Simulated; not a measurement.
# How the lattice of RhH takes up heat

RhH (space group Fm3̄m, No. 225), with a = 3.990 Å. The phonons behind the curve were computed with PBEsol by linear response on a 4 × 4 × 4 mesh of wavevectors (a plane-wave cutoff of 420 eV and 20 × 20 × 20 k-points), at the computed lattice constants.

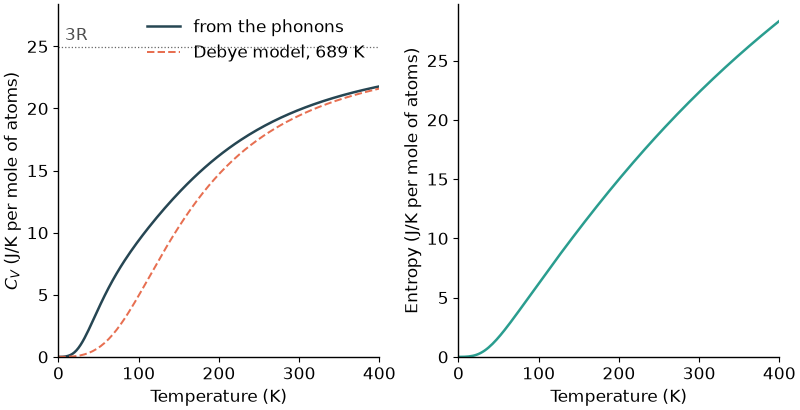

At 300 K the heat capacity is 19.9 J/K per mole of atoms, 80 % of the classical 3R = 24.9. Half of 3R is reached at 139 K. The highest phonon frequency is 696 cm⁻¹, which corresponds to 1001 K: far below that temperature the stiffest modes are hardly excited. The dashed line is a Debye model with 689 K, taken from the second moment of the spectrum. It departs most near 82 K, where it is 4.7 J/K lower than the sum over the computed modes. The vibrational entropy at 300 K is 22.3 J/K per mole of atoms. The calculation is harmonic and at constant volume, so a measured heat capacity at constant pressure lies somewhat higher at high temperature.

The run says nothing on whether this crystal structure is the stable one.

Cost of the run (DFPT phonons, PBEsol, HRh, 2 atoms, k-mesh 20×20×20, cutoff 420 eV, q-mesh 4×4×4): 5.1 min of wall time on 4 threads of Intel Xeon Platinum 8375C at 2.90GHz (Ice Lake), shared host.
